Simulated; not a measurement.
# Heat capacity of BaS from its phonons

BaS (space group Fm3̄m, No. 225); a = 6.272 Å. The phonons behind the curve were computed with LDA by linear response on a 4 × 4 × 4 mesh of wavevectors, at the computed lattice constants.

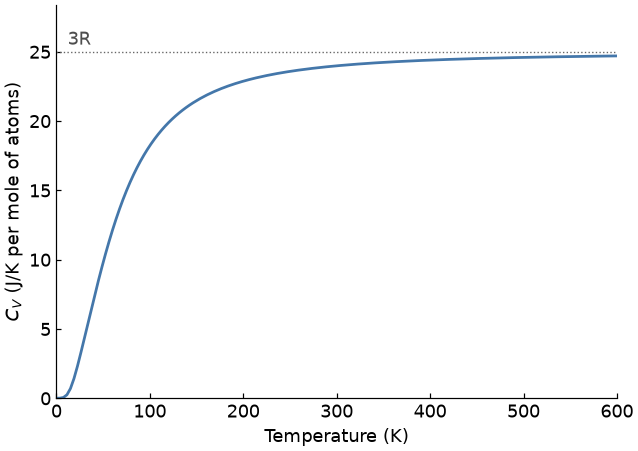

At 300 K the heat capacity is 24.0 J/K per mole of atoms, 96 % of the classical 3R = 24.9. It passes half of the classical value at 62 K. The highest phonon frequency is 254 cm⁻¹, which corresponds to 365 K: far below that temperature the stiffest modes are hardly excited. All of this is harmonic, at constant volume.

Measured cost: 49 s on 4 threads of AMD EPYC 9R14 (Zen 4), shared host (DFPT phonons, LDA, BaS, 2 atoms, k-mesh 8×8×8, cutoff 420 eV, q-mesh 4×4×4).
